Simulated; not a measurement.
# MoWSe4: a trial structure relaxed

Aim: relax a trial structure of MoWSe4 and see where it ends.

Method: DFT PBE, scalar-relativistic, plane waves, PAW.

## (1) The structure to begin with

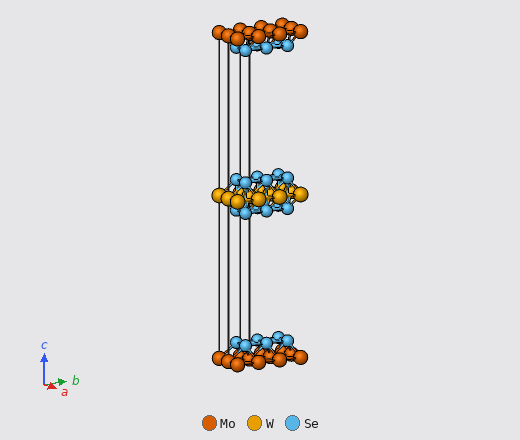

The starting structure, seen slightly off an axis (molybdenum orange, tungsten amber, selenium blue). 2×3×1 cells are drawn. Atoms on the faces are drawn again on the opposite ones.

As a file:

```
CELL_PARAMETERS angstrom
2.52852 0.00000 0.00000
-1.26426 2.18976 0.00000
0.00000 0.00000 26.79211
ATOMIC_POSITIONS crystal
Mo 0.00000 0.00000 0.00000
W 0.00000 0.00000 0.50000
Se 0.33333 0.66667 0.04701
Se 0.33333 0.66667 0.54701
Se 0.33333 0.66667 0.45299
Se 0.33333 0.66667 0.95299
```

The start is an ordering of an alloy on its end members' structure types: elements ordered on the sites of the MoSe2 type, Mo/W on Mo (P-6m2, No. 187).

## (2) A first look at the guess

Input file input.yaml:

```yaml
crystal:
  lattice:
    - [2.52851743, 0.0, 0.0]
    - [-1.26425871, 2.18976033, 0.0]
    - [0.0, 0.0, 26.79210916]
  atoms:
    - { symbol: Mo, position: [0.0, 0.0, 0.0], spin: 1.0 }
    - { symbol: W, position: [0.0, 0.0, 0.5] }
    - { symbol: Se, position: [0.33333333, 0.66666667, 0.04700616] }
    - { symbol: Se, position: [0.33333333, 0.66666667, 0.54700616] }
    - { symbol: Se, position: [0.33333333, 0.66666667, 0.45299384] }
    - { symbol: Se, position: [0.33333333, 0.66666667, 0.95299384] }
basis:
  ecutwfc: 420
kpoints:
  mp_grid: { grid: [6, 6, 1] }
hamiltonian:
  xc: pbe
scf:
  occupations: { method: gaussian, width: 0.1 }
  lower_state_search: "off"
output:
  forces: true
  stress: true
  eigenvalues: true
  populations: true
magnetization:
  spin_polarized: true
```

Launch:

```
> dft run input.yaml --threads 1 --pin off --max-ram 2560MiB --backend cpu --events-out ev --progress --plain --runs-dir out
```

The log of the run, cut to the lines that bear on the results:

```text
[...]
SCF converged after 18 iterations
Magnetization: 0.0000 μB (46.0000 up, 46.0000 down)
Absolute magnetization: 0.0000 μB (∫|ρ↑−ρ↓|, with the PAW one-centre terms)
Spin contamination: 0.0000 ħ² per cell (⟨S²⟩ above its minimum at these occupations)
Per-site moments (μB) at R_I (Å): [(-1.4039675064721464e-6, 0.7953024755820053), (3.2947939261514794e-8, 0.7953024755820054), (7.826665396469071e-7, 0.7953024755820053), (-7.163964458192212e-8, 0.7953024755820054), (-7.163964479977705e-8, 0.7953024755820054), (7.826665394121894e-7, [...]
Free energy (F): -37157.014979 eV
[...]
E sigma→0 (E₀):  -37157.014979 eV
Fermi energy:    10.287002 eV
[...]
  atom   4  Se    -0.00000000     0.00000000    43.19824088
  atom   5  Se    -0.00000000    -0.00000000   -43.19824088
  atom   6  Se     0.00000000    -0.00000000   -39.13771275
[...]
--- Stress (GPa, compression-positive) ---
      214.079240      -0.000000      -0.000000
       -0.000000     214.079240       0.000000
       -0.000000       0.000000     223.986584
  P = ⅓ Tr σ = 217.3817 GPa (2173.817 kbar)
--- Band table (eV; the first three rows and the last of 14) ---
[...]
--- Löwdin populations: 6 sites ---
  site symbol       q [e]    m [muB]
     0     Mo     14.8026    -0.0000
     1      W     14.7349     0.0000
     2     Se     15.4370     0.0000
     3     Se     15.4709    -0.0000
     4     Se     15.4709    -0.0000
     5     Se     15.4370     0.0000
  spilling = 0.007030 (of n_electrons = 92.000000)
```

Run time: 39 s. Hardware: 1 thread of Intel Xeon at 2.70GHz, shared host; peak memory 0.47 GiB.

Site by site:

```csv
atom,Löwdin electrons
Mo1,14.80
W2,14.73
Se3,15.44
Se4,15.47
Se5,15.47
Se6,15.44
```

The Löwdin counts miss 0.65 of the 92 electrons, which the atomic orbitals do not span, so they are no charges.

The probe gives pressure 217.4 GPa, largest force 43.20 eV/Å, gap on this mesh 1.40 eV. A guess like this is first relaxed loosely on the coarse mesh.

[end of part 1 of 3]
